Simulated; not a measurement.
# Geometry relaxation of Au₃N (part 2 of 2)

Continued. System: Au₃N (slab, 4 atoms in the cell). Method: DFT PBE, scalar-relativistic, plane waves, PAW, no spin polarisation; cutoff 420 eV, 9×9×1 k-mesh, Gaussian smearing of 0.1 eV. The structure derives from an entry of the Crystallography Open Database. The input holds or restrains some coordinates.

Geometry of the input (Å; fractional positions):
```
2.9402  0.0000  0.0000
0.0000  2.9402  0.0000
0.0000  0.0000  19.6129
Au 0.5000  0.5000  0.2039
Au 0.0000  0.0000  0.3088
Au 0.5000  0.5000  0.4137
N  0.5000  0.8333  0.4975
```

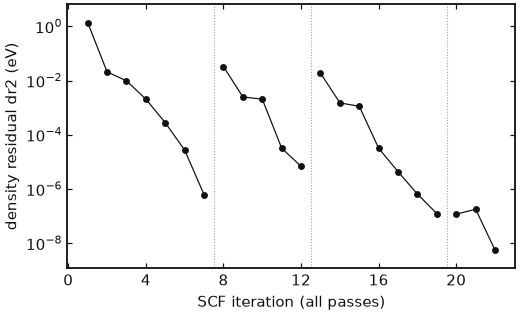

Fig. 1: Convergence of the self-consistent field: density residual dr2 against the SCF iteration. The dotted lines part the SCF passes of the relaxation: geometry steps, rejected trials and re-solves on a re-selected basis. The passes take 7, 5, 7 and 3 iterations.

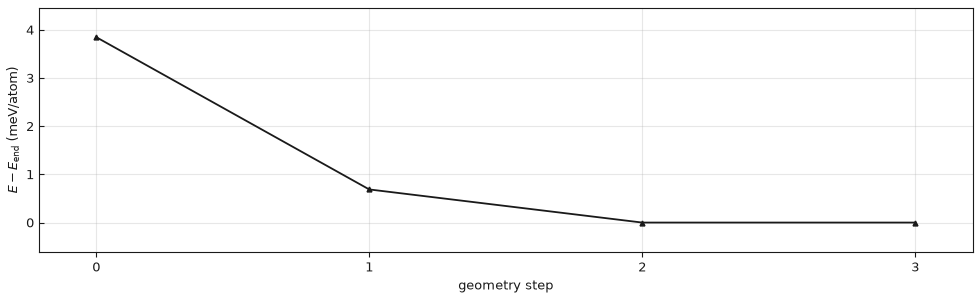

Fig. 2: Progress of the restrained relaxation, step by step (the first geometry is step 0 here and step 1 in the log).

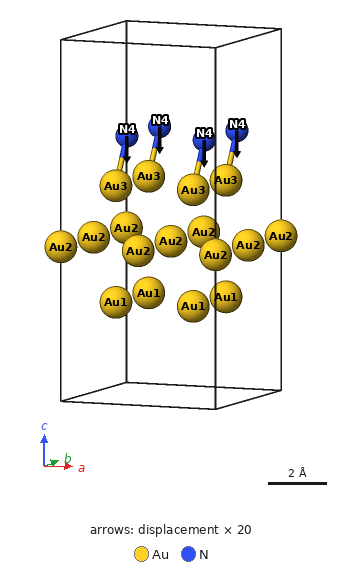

Fig. 3: The starting structure with the displacements as black arrows, magnified 20 times (ball-and-stick view of the 2 × 2 repeat of the cell, with the vacuum cut short, seen slightly off an axis). After 3 geometry steps the energy has fallen by 3.8 meV per atom. The largest force component left free by the constraints goes from 0.62 to 0.02 eV/Å. The atom that moves furthest is N4 (0.049 Å). Au stays in place. The cell stays as it was. Among the contacts that change: Au3–N4 1.915 → 1.873 Å. (Atoms are counted from 1 in the order of the input.)

```
SCF converged after 3 iterations
Free energy (F): -39826.788883 eV
Harris-Foulkes:  -39826.788883 eV  (|F-HF|=4.73e-10)
Internal energy: -39826.773437 eV  (E = F + TS)
E sigma→0 (E₀):  -39826.781160 eV
Entropy (-TS):   -0.015447 eV (-3.862 meV/atom)
Fermi energy:    2.481376 eV
Dipole field:    D = -0.109951 V/Å  (p = -0.103024 e·Å, saw-weighted, corrected)
Work function:   Φ+ = 7.2357 eV   Φ− = 5.0793 eV
Levels:          The Fermi level and band energies are counted from a zero that moves with the ramp; work functions are not
--- Per-component energies (eV) ---
  E_band       = -1667.400733
  E_kinetic    = 1930.689482
  E_local      = -63018.979356  (includes V_loc(G=0)·N_el)
  E_nonlocal   = 268.750407
  E_hartree    = 30575.681147
  E_xc         = -738.859931
  E_vxc        = -894.782964  (∫ρ·V_xc dr)
  E_paw        = -29244.874043  (= ΣΔE_a)
  E_vpaw       = -1100.848922  (= ΣTr[D̂ρ^β])
  E_aug_tail   = 0.004254  (compensation charges beyond the density's cutoff)
  E_efield     = 0.005664  (sawtooth field / dipole correction)
  E_vefield    = -3.587665  (∫n·V_field dr)
  E_ewald      = 20400.808939
  E_smearing   = -0.015447  (= −TS)
  E_closure    = -0.000000  (closes the sum)
  Σ components = -39826.788883   (vs F -39826.788883, Δ=0.00e0)
--- Forces (eV/Å), atoms counted from 1 ---
  atom   1  Au     0.00000000     0.00904997     0.03972713
  atom   2  Au    -0.00000000     0.08599240    -0.20790584
  atom   3  Au     0.00000000    -1.80115954     0.14781377
  atom   4  N      0.00000000     1.70611299     0.02034572
  max |Σ_I F_I| component: 1.92e-5 eV/Å
--- Band table (eV; the first three rows and the last of 25) ---
  k-point 0: bands = ["-103.7757", "-102.8039", "-102.1695", "-55.5392", "-55.0316", "-54.9334", "-54.2694", "-54.2184", "-54.1970", "-53.6001", "-53.5947", "-53.5939", "-12.0170", "-5.9162", "-4.4889", "-3.8951", "-3.6274", "-3.0410", "-2.6955", "-2.1827", "-2.0226", "-1.4521", "-1.0329", "-0.9532", "-0.7074", "-0.6007", "-0.0766", "0.4312", "0.4864", "0.6687", "1.1894", "2.7826", "3.1320", "3.6217", "7.4182", "8.3506", "9.6122", "9.7890"]
  k-point 1: bands = ["-103.7753", "-102.8035", "-102.1692", "-55.5413", "-55.0394", "-54.9325", "-54.2686", "-54.2176", "-54.2078", "-53.6106", "-53.5940", "-53.5931", "-11.9538", "-5.6985", "-4.2686", "-3.8184", "-3.4680", "-2.9666", "-2.7219", "-2.1553", "-1.9079", "-1.7017", "-1.1987", "-0.8608", "-0.6747", "-0.5983", "-0.2456", "0.2388", "0.5110", "0.6039", "1.3029", "2.8382", "3.1674", "3.9024", "7.5977", "8.5992", "9.8335", "9.9151"]
  k-point 2: bands = ["-103.7745", "-102.8027", "-102.1683", "-55.5472", "-55.0584", "-54.9303", "-54.2674", "-54.2342", "-54.2155", "-53.6376", "-53.5921", "-53.5911", "-11.7958", "-5.1579", "-3.8901", "-3.4992", "-3.2891", "-2.8505", "-2.3332", "-2.1203", "-2.0583", "-1.5014", "-1.4807", "-0.9101", "-0.8095", "-0.6543", "-0.4493", "0.1333", "0.3374", "0.6181", "1.4361", "2.8406", "3.2403", "4.8767", "7.8911", "8.7668", "9.6824", "10.3754"]
  k-point 24: bands = ["-103.7701", "-102.7981", "-102.1638", "-55.5524", "-55.0834", "-55.0120", "-54.3005", "-54.2823", "-54.2494", "-53.6810", "-53.6758", "-53.5819", "-11.0725", "-4.0962", "-3.9180", "-3.5254", "-3.5002", "-2.6518", "-2.4239", "-2.1963", "-2.1005", "-0.5937", "-0.3844", "0.0032", "0.0815", "0.2568", "0.6296", "1.1872", "1.5197", "1.7149", "2.5548", "4.4816", "5.8547", "6.7274", "7.6406", "8.6828", "9.1699", "9.8334"]
--- Relaxed structure (4 steps of the walk, 4 accepted, 0 SCFs on fresh bases) ---
  F+E_penalty+E_count = -39826.78888337 eV   max|allowed force component| = 2.035e-2 eV/Å
  atoms:
    - { symbol: Au, position: [0.5, 0.5, 0.20394715020000004] }
    - { symbol: Au, position: [0.0, 0.0, 0.30880013050000005] }
    - { symbol: Au, position: [0.5, 0.5, 0.41365194310000003] }
    - { symbol: N, position: [0.5, 0.8333333333, 0.49502062005199376] }
```

## Trajectory as extended XYZ (Å, eV, eV/Å), 4 frames, from step=1 to step=4
```
4
Lattice="2.9402 0.0000 0.0000 0.0000 2.9402 0.0000 0.0000 0.0000 19.6129" Properties=species:S:1:pos:R:3:forces:R:3 step=1 energy=-39826.77349
Au    1.4701    1.4701    4.0000    0.0000   0.0084   0.0468
Au    0.0000    0.0000    6.0565    0.0000   0.0823  -0.1929
Au    1.4701    1.4701    8.1129    0.0000  -1.3410   0.7666
N     1.4701    2.4502    9.7579    0.0000   1.2505  -0.6203
4
Lattice="2.9402 0.0000 0.0000 0.0000 2.9402 0.0000 0.0000 0.0000 19.6129" Properties=species:S:1:pos:R:3:forces:R:3 step=2 energy=-39826.78613
Au    1.4701    1.4701    4.0000    0.0000   0.0087   0.0426
Au    0.0000    0.0000    6.0565    0.0000   0.0844  -0.2015
Au    1.4701    1.4701    8.1129    0.0000  -1.5912   0.4315
N     1.4701    2.4502    9.7299    0.0000   1.4980  -0.2730
4
Lattice="2.9402 0.0000 0.0000 0.0000 2.9402 0.0000 0.0000 0.0000 19.6129" Properties=species:S:1:pos:R:3:forces:R:3 step=3 energy=-39826.78888
Au    1.4701    1.4701    4.0000    0.0000   0.0091   0.0396
Au    0.0000    0.0000    6.0565    0.0000   0.0860  -0.2079
Au    1.4701    1.4701    8.1129    0.0000  -1.8012   0.1478
N     1.4701    2.4502    9.7088    0.0000   1.7062   0.0203
4
Lattice="2.9402 0.0000 0.0000 0.0000 2.9402 0.0000 0.0000 0.0000 19.6129" Properties=species:S:1:pos:R:3:forces:R:3 step=4 energy=-39826.78888
Au    1.4701    1.4701    4.0000    0.0000   0.0091   0.0397
Au    0.0000    0.0000    6.0565    0.0000   0.0860  -0.2079
Au    1.4701    1.4701    8.1129    0.0000  -1.8012   0.1478
N     1.4701    2.4502    9.7088    0.0000   1.7061   0.0203
```

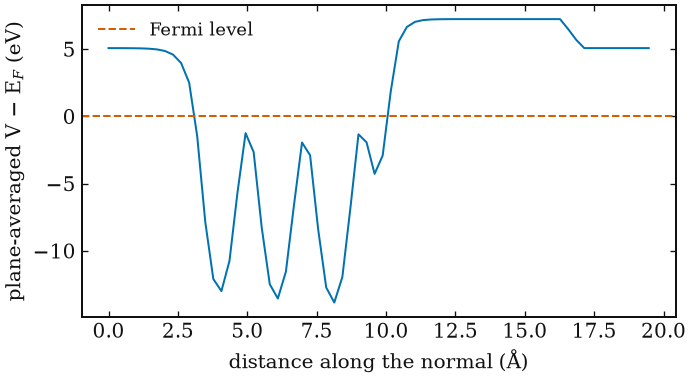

Fig. 4: Plane average of the electrostatic potential energy of an electron across the cell, from the Fermi level. The vacuum level lies 7.24 eV above the Fermi level on the upper side and 5.08 eV on the lower.

## Key numbers

```tsv
quantity	value
outcome	converged under the restraints of the input
electrons treated	62
free energy	−39826.7889 eV
work function, top face	7.24 eV
work function, bottom face	5.08 eV
Fermi energy	2.481 eV
gap on the k-point mesh	none (metallic)
final volume	169.55 Å³
work function (upper face)	7.24 eV
largest force (length of the vector) at the end, held atoms and coordinates included	1.807 eV/Å
hardware	1 thread of Arm Neoverse V2, 24 GiB of memory available, shared host
wall time	45 s
peak memory	0.41 GiB
```

## Remarks

Spin–orbit coupling is left out, which matters for Au.
